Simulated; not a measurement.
System: the Hf⁷⁺ ion, configuration [Kr] 4d9 4f12 5s2 5p6 (high spin). The calculation used the in-house radial solver at this level: scalar-relativistic Kohn-Sham, LDA (Slater exchange, Perdew-Wang correlation), spin-polarised, spherical densities, finite nucleus.

```
Z 72
configuration [Kr] 4d9 4f12 5s2 5p6
relativity scalar-relativistic
functional lda,pw
spin polarised
nucleus finite rms 5.347 fm
c 137.035999084
```

Wanted: the number of electrons inside radius r (solid) and the radial density 4πr²ρ (dashed).

The count levels off at 65 electrons. Half of them lie within 0.353 bohr, 90 % within 1.01 bohr and 99 % within 1.73 bohr. The radial density has minima at 0.0248, 0.106 and 0.309 bohr, where the count stands at 1.9, 11.1 and 29.8; these part the shells that the density resolves.

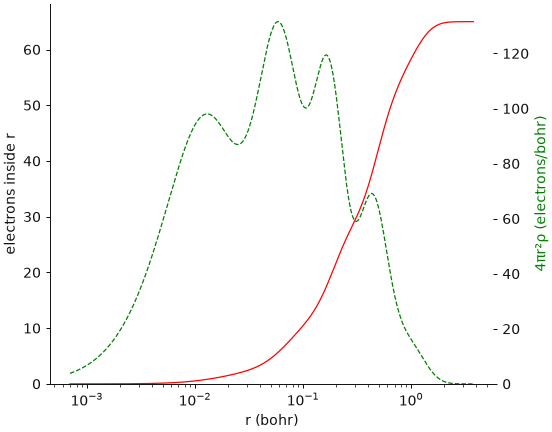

The run behind this took 0.26 s on one thread (processor not recorded).
